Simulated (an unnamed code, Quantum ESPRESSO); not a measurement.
Consider KCaCl3, space group Pm-3m.

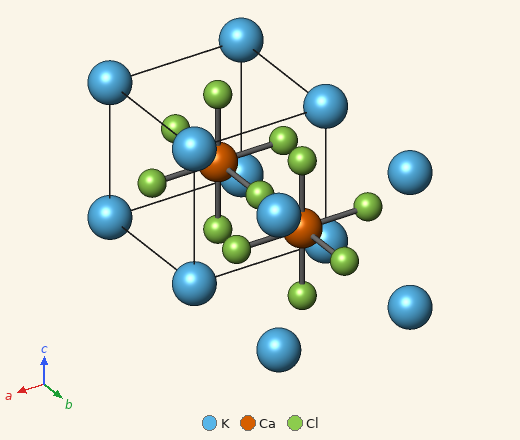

The structure (potassium blue, calcium orange, chlorine green). 1×2×1 cells are drawn. Some periodic images of atoms are drawn too.

Symmetry: Pm-3m, No. 221, cubic system. The conventional cell has a = 5.194 Å, b = 5.194 Å, c = 5.194 Å, α = 90.00°, β = 90.00°, γ = 90.00°. K has 12 Cl at 3.67 Å nearest. Nearest to Ca lie 6 Cl at 2.60 Å. Nearest to Cl lie 2 Ca at 2.60 Å and 4 K at 3.67 Å. Farther neighbours and most contacts between anions are not listed.

```yaml
crystal:
  lattice:
    - [5.19428, 0.00000, 0.00000]
    - [0.00000, 5.19428, 0.00000]
    - [0.00000, 0.00000, 5.19428]
  atoms:
    - { symbol: K, position: [0.00000, 0.00000, 0.00000] }
    - { symbol: Ca, position: [0.50000, 0.50000, 0.50000] }
    - { symbol: Cl, position: [0.00000, 0.50000, 0.50000] }
    - { symbol: Cl, position: [0.50000, 0.00000, 0.50000] }
    - { symbol: Cl, position: [0.50000, 0.50000, 0.00000] }
```

Computed with the unnamed code: DFT LDA, scalar-relativistic, plane waves, PAW. Run with cutoff 420 eV, 4×4×4 k-mesh, fixed occupations.

What does the calculation give for the Born charge (rows field, columns displacement)?

Neutrality makes the Born charges add up to zero. The most electronegative element, Cl, alone carries negative charge. Symmetry leaves 3 kinds of site among the 5 atoms, and equivalent atoms share their principal values. Mean Born charge (rows field, columns displacement): K1 1.28, Ca2 2.40, Cl3 -1.23 e.

Born charge (rows field, columns displacement) (e), principal values of the symmetric part by kind of site:

| atom | atoms with these values | low | middle | high | mean |
| --- | --- | --- | --- | --- | --- |
| K1 | 1 | 1.28 | 1.28 | 1.28 | 1.28 |
| Ca2 | 1 | 2.40 | 2.40 | 2.40 | 2.40 |
| Cl3 | 3 | -1.95 | -0.87 | -0.87 | -1.23 |

In full for K1:

```
1.28 0.00 0.00
0.00 1.28 0.00
0.00 0.00 1.28
```

The run (unnamed code, DFPT phonons, LDA, KCaCl3, 5 atoms, k-mesh 4×4×4, cutoff 420 eV) took 25 s on 4 threads of Arm Neoverse V2, shared host.

[Host names and launcher messages were left out of these logs when they were recorded.]

[Logs are printed without paths, hosts, clocks, repeated set-up lines and the standing remarks that a program may print on its own settings, such as how far it seeks lower states.]

[Hosts, paths, dates, database ids (printed as entryN), source tags and the programs' standing remarks are cut or masked in the printed files.]

[This study's Quantum ESPRESSO runs used version 7.5.]
